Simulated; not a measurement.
# Where the states of ZnO lie

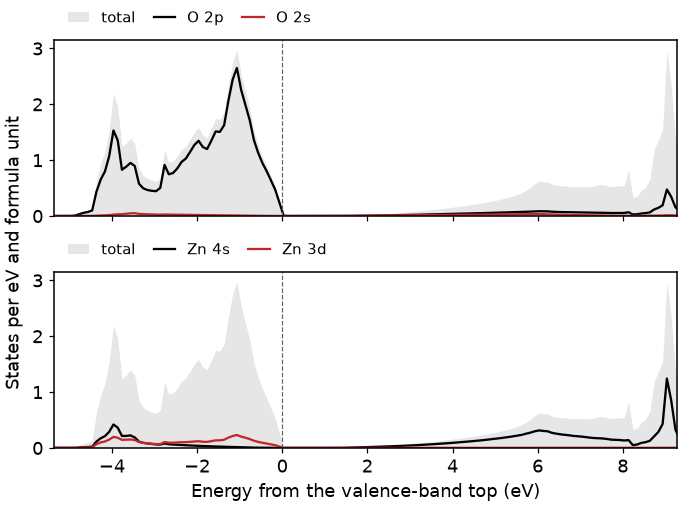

Zincite (ZnO) in the hexagonal space group P6₃mc, with a = 3.249 Å and c = 5.206 Å. A PBE+U calculation by the program (a plane-wave cutoff of 1380 eV and 12 × 12 × 6 k-points); the density of states was taken on 18 × 18 × 10 k-points. An effective U acts on Zn d (6 eV). Zero is the top of the valence band. Much of the empty weight without a curve is what the projection leaves unassigned; the run counts them as Zn 4p, though other empty shells have a part in them.

At the top of the valence band, within 1 eV of its edge, the states are mainly O 2p (89 %). A gap of 1.3 eV follows; the lowest empty states (up to 1.5 eV above the edge) are a mix of Zn 4s (56 %), O 2p (21 %) and O 2s (21 %). The upper valence band spans 4.8 eV and holds 6 electrons per formula unit. The tallest filled peak in the plot stands near −1.1 eV and is mostly O 2p (89 %).

Cost of the run (SCF and DOS, PBE+U, ZnO, 4 atoms, k-mesh 12×12×6, cutoff 1380 eV, dense mesh 18×18×10): 57 s of wall time on 4 threads of AMD EPYC 7R43 (Zen 3), shared host.
